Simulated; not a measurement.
## Single-point calculation, with input and output: ZrW₁₅S₃₂ (part 1 of 2)

- system: ZrW₁₅S₃₂ (defect cell, 48 atoms in the cell)
- method: DFT PBE, scalar-relativistic, plane waves, PAW, spin-polarised

The structure derives from a Materials Project entry. Figures and captions count atoms from 1; the log counts them from 0 in places.

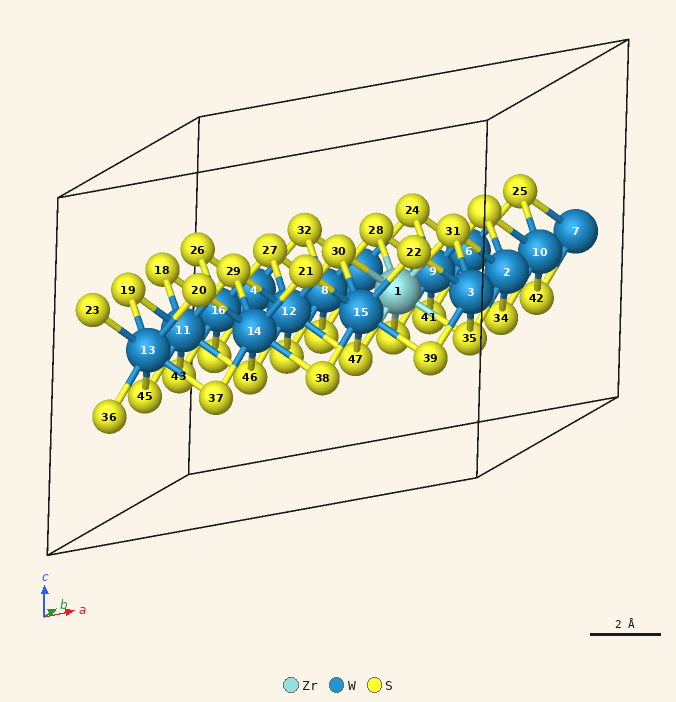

The structure (ball-and-stick view of the cell of the calculation, with the vacuum cut short, seen slightly off an axis; atoms are numbered from 1 in the order of the input). An atom can appear more than once, as a periodic image.

Input file
```yaml
crystal:
  lattice:
    - [6.367032, 11.028024, 0.0]
    - [12.734065, 0.0, 0.0]
    - [1.591758, 2.757006, -16.950578]
  atoms:
    - { symbol: Zr, position: [0.6667123399, 0.4164568301, 5.55999e-05], spin: 0.2 }
    - { symbol: W, position: [0.921378034, 0.4145732109, -1.96693e-05] }
    - { symbol: W, position: [0.921391509, 0.163641857, 9.853e-06] }
    - { symbol: W, position: [0.1666016371, 0.9163352609, -2.39097e-05] }
    - { symbol: W, position: [0.4158559666, 0.9182209684, -1.75363e-05] }
    - { symbol: W, position: [0.6669935516, 0.9163305861, -2.53015e-05] }
    - { symbol: W, position: [0.9161325636, 0.9176553759, -2.03368e-05] }
    - { symbol: W, position: [0.4139343517, 0.671179769, 1.68942e-05] }
    - { symbol: W, position: [0.6648093285, 0.6711583016, 2.7331e-06] }
    - { symbol: W, position: [0.9161177589, 0.6658200809, -2.29028e-05] }
    - { symbol: W, position: [0.1666112702, 0.4167093107, -2.19976e-05] }
    - { symbol: W, position: [0.4139541078, 0.4145793379, 1.45552e-05] }
    - { symbol: W, position: [0.1684154746, 0.1656409808, -2.92559e-05] }
    - { symbol: W, position: [0.4158676718, 0.1656428445, -1.21349e-05] }
    - { symbol: W, position: [0.6648611509, 0.1636720291, -7.966e-06] }
    - { symbol: W, position: [0.1679588346, 0.6658373492, -1.51266e-05] }
    - { symbol: S, position: [0.8100371974, 0.5828249138, 0.092074917] }
    - { symbol: S, position: [0.0600712492, 0.5835882236, 0.0923306791] }
    - { symbol: S, position: [0.0631093264, 0.3323047751, 0.0924810051] }
    - { symbol: S, position: [0.3100472487, 0.0831812979, 0.0932618329] }
    - { symbol: S, position: [0.5594428865, 0.081110389, 0.092482756] }
    - { symbol: S, position: [0.8100761882, 0.0836759011, 0.0920839798] }
    - { symbol: S, position: [0.0631449272, 0.081109934, 0.0924938054] }
    - { symbol: S, position: [0.5593788145, 0.8360419453, 0.0924960206] }
    - { symbol: S, position: [0.810793626, 0.8328519185, 0.0923172239] }
    - { symbol: S, position: [0.0600999771, 0.8328601509, 0.0923263467] }
    - { symbol: S, position: [0.3109853105, 0.5828728167, 0.092084634] }
    - { symbol: S, position: [0.5547091087, 0.593874195, 0.0932949021], spin: 0.2 }
    - { symbol: S, position: [0.3082462973, 0.3322994954, 0.0925061112] }
    - { symbol: S, position: [0.554728616, 0.3277442511, 0.0932886292], spin: 0.2 }
    - { symbol: S, position: [0.8208175615, 0.3277354788, 0.0932812015], spin: 0.2 }
    - { symbol: S, position: [0.3082115175, 0.8360737312, 0.0925018384] }
    - { symbol: S, position: [0.6013331743, 0.5938043628, 0.906784982], spin: 0.2 }
    - { symbol: S, position: [0.8560569853, 0.5828306566, 0.9078880659] }
    - { symbol: S, position: [0.8673505382, 0.3277433001, 0.9067747884], spin: 0.2 }
    - { symbol: S, position: [0.1093475988, 0.0811319076, 0.9074781899] }
    - { symbol: S, position: [0.3567067051, 0.0831848163, 0.9066885544] }
    - { symbol: S, position: [0.6056809612, 0.0811403751, 0.9074826843] }
    - { symbol: S, position: [0.8561383624, 0.0837256915, 0.9079045901] }
    - { symbol: S, position: [0.3545151381, 0.8360153053, 0.907481878] }
    - { symbol: S, position: [0.6056439642, 0.8360106465, 0.907483849] }
    - { symbol: S, position: [0.8569643941, 0.8328584848, 0.9076307786] }
    - { symbol: S, position: [0.1062513234, 0.5835881874, 0.9076262178] }
    - { symbol: S, position: [0.3570731076, 0.5828354107, 0.9079303612] }
    - { symbol: S, position: [0.1093458272, 0.3323208925, 0.9074627783] }
    - { symbol: S, position: [0.3545358734, 0.3323142229, 0.9074774266] }
    - { symbol: S, position: [0.6013610085, 0.3277928302, 0.9067711231], spin: 0.2 }
    - { symbol: S, position: [0.1062769491, 0.832843153, 0.9076279343] }
magnetization:
  spin_polarized: true
basis:
  ecutwfc: 420
  fft_grid_basis: typed
kpoints:
  mp_grid: { grid: [1, 1, 1] }
hamiltonian:
  xc: pbe
  pseudopotentials: { kind: paw }
scf:
  occupations: { method: gaussian, width: 0.05 }
output:
  forces: true
  stress: false
  eigenvalues: true
  bader: true
  write_density: true
  volumetric_format: npy
  populations: true
```

Launch command:
```bash
dft run input.yaml --threads 4 --pin off --max-ram 10240MiB --backend cpu --events-out ev --progress --plain --runs-dir out
```

Output
```
Engine: dft, aarch64-unknown-linux-gnu
Pseudopotentials: kind: paw
Pseudopotential: Zr, paw, valence charge 12, recommended cutoff 420 eV (normal), Zr.paw
Pseudopotential: W, paw, valence charge 14, recommended cutoff 420 eV (normal), W.paw
Pseudopotential: S, paw, valence charge 6, recommended cutoff 420 eV (normal), S.paw
Functional definition: PBE
  parameter kappa = 0.804
  parameter beta = 0.06672455060314922
  exchange = pbe_x(kappa = kappa, mu = beta*pi^2/3)
  correlation = pbe_c(beta = beta)
Crystal: 48 atoms, lattice volume = 2380.396 Å³
Basis set: ecut = 420 eV, 46563 PW (Γ), exchange–correlation on 180×180×240 points (8 copies of the dense FFT grid, shifted against one another)
Bands: 256, of which v1, the nominal top of the filled ones, is band 207 counted from 1 (206 counted from 0)
Symmetry: 1 space group operations
Space group: P1 (ITA 1), of the structure as read, at distance tolerance 1.3e-4 Å
Magnetic group: BNS 1.1 (UNI 1), of the structure as read, at distance tolerance 1.3e-4 Å
k-points: 1
Non-local potential: Zr, projectors of the file, l = 0: 3, l = 1: 2, l = 2: 2, l = 3: 2
Non-local potential: W, projectors of the file, l = 0: 3, l = 1: 2, l = 2: 2, l = 3: 1
Non-local potential: S, projectors of the file, l = 0: 2, l = 1: 2, l = 2: 2
PAW form: soft (Blöchl's): semilocal exchange-correlation on the pseudo side does not see the compensation charge
PAW one-centre angular grid: Zr, 590 points (default); XC on 64 Gauss nodes
PAW one-centre angular grid: W, 590 points (default); XC on 64 Gauss nodes
PAW one-centre angular grid: S, 110 points (default); XC on 64 Gauss nodes
Initial density: superposition of atomic densities (neutral atoms: chi_scale 0, normalization atom)
Starting moments: Σ|m| = 1.4 μB on 7 of 48 sites
Initial wavefunctions: pseudopotential atomic-orbital guess
Functional: x = pbe(κ = 0.804, μ = 0.2195149727645171), c = pbe(β = 0.06672455060314922)
SCF iter   1: F=—  HF=-188865.150588 eV  |F-HF|=—  |Δ(HF+E_count)|=         —  Δρ=1.41e-2 (↑1.38e-2 ↓1.41e-2)  dr2=2.39e1  dr2_m=4.38e-2  M=0.000 μB ∫|m|=0.168 μB  β_m=0.30  ethr=3.10e-3  ⟨swp⟩=8.0  Hψ=2487  notcnv=0
Mixer restart at iter 1: flushing history
preconditioner: auto → Resta (q_TF=auto, 2.038 Å⁻¹)  ε∞=3.2  [insulator: Δε(μ)=0.583 eV  Ē_g=8.670 eV  σ=0.050 eV  W_gap=1.00  n_scr=330 (ndim 8)  ℏωp=12.9 eV  f_vac=0.598  D(μ)=0.00/eV (n_scr^D=0)  ε∞_Penn≈3.2  vacuum switching on, ρ_ref=5.5e-3 e/Å³]
spin=Collinear: Resta preconditioning applied to the charge; magnetization (m = ρ↑ − ρ↓) channel mixes plain (no charge-response kernel on spin).
SCF iter   2: F=—  HF=-188862.834549 eV  |F-HF|=—  |Δ(HF+E_count)|=    2.32e0  Δρ=8.80e-3 (↑8.57e-3 ↓8.80e-3)  dr2=8.79e0  dr2_m=2.26e-2  M=0.000 μB ∫|m|=0.130 μB  β_m=0.48  ethr=3.10e-3  ⟨swp⟩=2.0  Hψ=752  notcnv=0  defer=84
SCF iter   3: F=—  HF=-188863.029086 eV  |F-HF|=—  |Δ(HF+E_count)|=   1.95e-1  Δρ=3.87e-3 (↑3.69e-3 ↓3.87e-3)  dr2=3.46e0  dr2_m=2.69e-3  M=0.000 μB ∫|m|=0.058 μB  β_m=0.45  ethr=2.12e-3  ⟨swp⟩=3.0  Hψ=769  notcnv=0  defer=84
SCF iter   4: F=—  HF=-188863.152624 eV  |F-HF|=—  |Δ(HF+E_count)|=   1.24e-1  Δρ=2.01e-3 (↑1.99e-3 ↓2.01e-3)  dr2=7.11e-1  dr2_m=6.49e-4  M=0.000 μB ∫|m|=0.052 μB  β_m=0.47  ethr=8.35e-4  ⟨swp⟩=4.0  Hψ=713  notcnv=0  defer=73
SCF iter   5: F=—  HF=-188863.158652 eV  |F-HF|=—  |Δ(HF+E_count)|=   6.03e-3  Δρ=9.01e-4 (↑8.92e-4 ↓9.01e-4)  dr2=1.07e-1  dr2_m=1.33e-4  M=0.000 μB ∫|m|=0.024 μB  β_m=0.52  ethr=1.72e-4  ⟨swp⟩=3.0  Hψ=788  notcnv=0  defer=62
SCF iter   6: F=—  HF=-188863.150965 eV  |F-HF|=—  |Δ(HF+E_count)|=   7.69e-3  Δρ=2.48e-4 (↑2.48e-4 ↓2.42e-4)  dr2=8.16e-3  dr2_m=7.67e-6  M=0.000 μB ∫|m|=0.009 μB  β_m=0.61  ethr=2.59e-5  ⟨swp⟩=2.0  Hψ=797  notcnv=0  defer=62
SCF iter   7: F=—  HF=-188863.152237 eV  |F-HF|=—  |Δ(HF+E_count)|=   1.27e-3  Δρ=1.00e-4 (↑1.00e-4 ↓9.90e-5)  dr2=2.14e-3  dr2_m=1.01e-6  M=0.000 μB ∫|m|=0.005 μB  β_m=0.64  ethr=1.97e-6  ⟨swp⟩=2.0  Hψ=766  notcnv=0  defer=62
SCF iter   8: F=—  HF=-188863.152836 eV  |F-HF|=—  |Δ(HF+E_count)|=   5.99e-4  Δρ=6.24e-5 (↑6.24e-5 ↓6.21e-5)  dr2=1.37e-3  dr2_m=1.20e-7  M=0.000 μB ∫|m|=0.002 μB  β_m=0.58  ethr=5.18e-7  ⟨swp⟩=3.0  Hψ=732  notcnv=0  defer=62
SCF iter   9: F=—  HF=-188863.152812 eV  |F-HF|=—  |Δ(HF+E_count)|=   2.44e-5  Δρ=3.50e-5 (↑3.50e-5 ↓3.50e-5)  dr2=5.14e-4  dr2_m=4.15e-8  M=0.000 μB ∫|m|=0.001 μB  β_m=0.50  ethr=3.30e-7  ⟨swp⟩=2.0  Hψ=680  notcnv=0  defer=62
SCF iter  10: F=—  HF=-188863.152769 eV  |F-HF|=—  |Δ(HF+E_count)|=   4.29e-5  Δρ=1.32e-5 (↑1.32e-5 ↓1.31e-5)  dr2=4.68e-5  dr2_m=1.96e-8  M=0.000 μB ∫|m|=0.001 μB  β_m=0.52  ethr=1.24e-7  ⟨swp⟩=2.0  Hψ=700  notcnv=0  defer=62
SCF iter  11: F=—  HF=-188863.152770 eV  |F-HF|=—  |Δ(HF+E_count)|=   1.55e-6  Δρ=9.71e-6 (↑9.71e-6 ↓9.65e-6)  dr2=3.42e-5  dr2_m=7.60e-9  M=0.000 μB ∫|m|=0.000 μB  β_m=0.47  ethr=1.13e-8  ⟨swp⟩=2.5  Hψ=761  notcnv=0  defer=62
SCF iter  12: F=—  HF=-188863.152771 eV  |F-HF|=—  |Δ(HF+E_count)|=   7.83e-7  Δρ=4.94e-6 (↑4.94e-6 ↓4.79e-6)  dr2=6.51e-6  dr2_m=3.04e-9  M=0.000 μB ∫|m|=0.000 μB  β_m=0.59  ethr=8.26e-9  ⟨swp⟩=2.0  Hψ=517  notcnv=0  defer=62
SCF iter  13: F=—  HF=-188863.152772 eV  |F-HF|=—  |Δ(HF+E_count)|=   7.56e-7  Δρ=2.75e-6 (↑2.64e-6 ↓2.75e-6)  dr2=3.21e-6  dr2_m=6.06e-10  M=0.000 μB ∫|m|=0.000 μB  β_m=0.47  ethr=1.57e-9  ⟨swp⟩=2.0  Hψ=742  notcnv=0  defer=62
SCF iter  14: F=—  HF=-188863.152772 eV  |F-HF|=—  |Δ(HF+E_count)|=   1.55e-7  Δρ=1.05e-6 (↑1.05e-6 ↓9.45e-7)  dr2=1.55e-7  dr2_m=4.81e-10  M=0.000 μB ∫|m|=0.000 μB  β_m=0.47  ethr=7.76e-10  ⟨swp⟩=2.0  Hψ=699  notcnv=0  defer=62
SCF iter  15: F=-188863.152772 eV  HF=-188863.152772 eV  |F-HF|=6.23e-9  |Δ(HF+E_count)|=   9.45e-8  Δρ=5.36e-7 (↑5.36e-7 ↓5.30e-7)  dr2=3.95e-8  dr2_m=7.72e-11  M=0.000 μB ∫|m|=0.000 μB  ethr=2.42e-11  ⟨swp⟩=12.5  Hψ=2793  notcnv=0
SCF 1 converged in 15 iterations: F = -188863.152772 eV  dr2 = 3.95e-8
  greatest PAW one-centre occupation: 1.000 electrons in one spin orbital (limit 2), on the W atom at site 9 (counted from 0), in its partial waves of l = 0
```

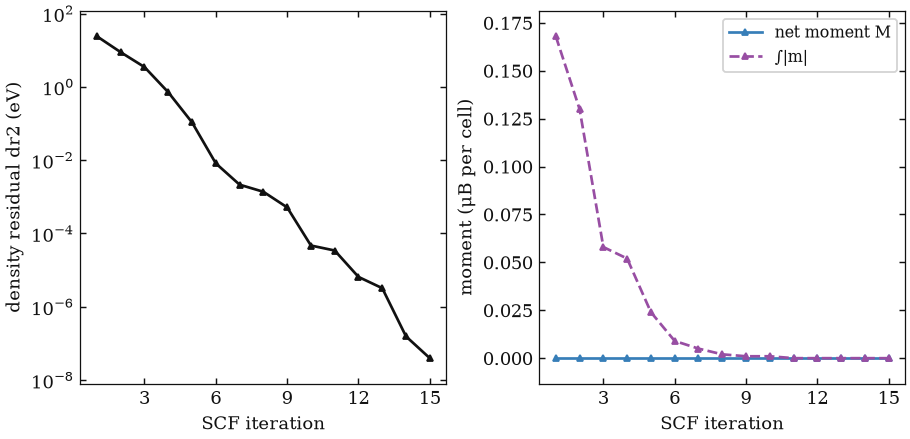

Convergence of the self-consistent field: density residual dr2 and magnetic moment against the SCF iteration. The residual falls at every step. The net moment stays at 0.0 μB per cell, and ∫|m| falls to zero.

```
iteration 15: the least curvature of the free energy that was read at this close is 0.424 (0.552 in the run's own bands): not negative
WARN: the starting moments were not kept: the SCF closed with an absolute magnetisation of 5.7e-5 μB, where they sum to 1.4 μB in size (7 sites). That is at most 0.1 of that sum. Measured as dr2_m measures the in/out step, that magnetisation stands 3.1e-11 eV from none, at or under the dr2_threshold of 1.0e-7 eV: it is no larger than a step whose dr2_m would equal this threshold. The system may hold no moment; this SCF shows only that its start led to no more than that. To try another start: raise the starting moments (crystal.atoms[].spin, magnetization.per_species, magnetization.initial_magnetization, or on a non-collinear deck that types none of these the spinor_matrix: blocks that start its atoms; where the total moment is fixed, keep their sum and leave initial_magnetization as it is; typed ones take the place of any that the run laid by itself, positive ones on a crystal's lanthanoids without a Hubbard term where scf.initial_density.shell_occupations: [] is typed) or, if the notice of its spin-set hold's release reads "site moments contracting" or "site moments show no strong build", lengthen the hold (scf.mixing.spin_hold: { on: { confirm: 4 } }). Each may lead to a state that holds a moment. A second SCF, from the converged charge density, with the starting moments and any scf.initial_density.shell_occupations laid on it anew, would have followed, and was not run: the deck does not ask for one (magnetization.retry_lost_moments is false, the default). To let it run, set magnetization.retry_lost_moments: true and run the deck again, where that key's refused combinations let it; where memory then withholds it, that run's warning says so.
SCF converged after 15 iterations
Magnetization: 0.0000 μB (207.0000 up, 207.0000 down)
Absolute magnetization: 0.0001 μB (∫|ρ↑−ρ↓|, with the PAW one-centre terms)
Spin contamination: 0.0000 ħ² per cell (⟨S²⟩ above its minimum at these occupations)
Per-site moments (μB) at R_I (Å): [(1.983194171937692e-6, 1.0373313477934056), (1.892748851724864e-7, 0.9903190145680004), (-4.4409924957393993e-7, 0.9903042518718949), (-1.2475231080322788e-6, 0.9900986023055902), (-1.6572574640920673e-6, 0.9942397326787702), (-1.0041599347148628e-6, 0.9901126109027629), (-1.0224275599259498e-6, 0.992534305718286), (1.4406978084972642e-6, 0.9903763685284991), (-8.629728396860093e-8, 0.9903788300293292), (-1.123555088563795e-6, 0.9926112581712554), (-1.0032483008561604e-6, 0.9901249398746853), (1.364075334136719e-6, 0.9903059295542065), (-1.1173995122311208e-6, 0.9942736355715422), (-1.2204386999116991e-6, 0.994225749914114), (-8.623019725465807e-7, 0.9902760678871853), (-9.260314648507589e-7, 0.9925858344762528), (2.0124815250585e-7, 0.9926112581712554), (2.2394384304274218e-7, 0.9966330806595594), (1.5713699558395404e-7, 0.9901249398746853), (1.7012084939426255e-7, 0.994225749914114), (2.1989857905652392e-7, 0.9901459665904613), (3.234049771679221e-7, 0.992534305718286), (2.286650761374676e-7, 0.9901739152025018), (1.7932262191354068e-7, 0.9901869633562654), (2.6913909610930324e-7, 0.9966106448997213), (2.510090041981965e-7, 0.996657770612227), (-7.652799217571959e-8, 0.9926206137913823), (-1.0592510204420383e-7, 0.9915289241205935), (4.802450980966244e-8, 0.9901932358802273), (-4.9690058533463285e-8, 0.9915599919120061), (-6.606902492586102e-8, 0.991549780243334), (9.550505182151258e-8, 0.9900986023055902), (-1.1167764716387035e-7, 0.991343034910565), (1.9457390367285004e-7, 0.9926447446401853), (-7.205842664440639e-8, 0.9913978742927004), (2.3219717025431564e-7, 0.9901567976009683), (1.7099336503684988e-7, 0.9942745162494225), (2.2090378554318038e-7, 0.9901757967911026), (3.216530897193713e-7, 0.9925740282199075), (9.159002929263186e-8, 0.990120028753354), (1.7534383401726043e-7, 0.9901126109027629), (2.5915720242133003e-7, 0.9966140343880833), (2.1610150996713126e-7, 0.9966289125782662), (-7.890204648585576e-8, 0.9925858344762528), (1.6068314248026887e-7, 0.9901864846231364), (4.668979791745947e-8, 0.9901773335286637), (-4.510967472840095e-8, 0.9914048990284385), (2.481604011377224e-7, 0.9966989585995836)]
Free energy (F): -188863.152772 eV
Harris-Foulkes:  -188863.152772 eV  (|F-HF|=6.23e-9)
Internal energy: -188863.152772 eV  (E = F + TS)
E sigma→0 (E₀):  -188863.152772 eV
Fermi energy:    0.300252 eV
--- Per-component energies (eV) ---
  E_band       = -7306.101330
  E_kinetic    = 10544.688809
  E_local      = -195830.290035  (includes V_loc(G=0)·N_el)
  E_nonlocal   = 995.688505
  E_hartree    = 92846.004551
  E_xc         = -7289.186612
  E_vxc        = -6592.141887  (∫ρ·V_xc dr)
  E_paw        = -150601.217173  (= ΣΔE_a)
  E_vpaw       = -2116.034955  (= ΣTr[D̂ρ^β])
  E_aug_tail   = -0.000887  (compensation charges beyond the density's cutoff)
  E_ewald      = 60471.160072
  E_smearing   = -0.000000  (= −TS)
  E_closure    = -0.000000  (closes the sum)
  Σ components = -188863.152772   (vs F -188863.152772, Δ=0.00e0)
```

The run behind this (48 atoms in its input) needed 4.3 min on 4 threads of Arm Neoverse V1, with a peak memory of 3.7 GiB. The host was shared, and the program was a development build.
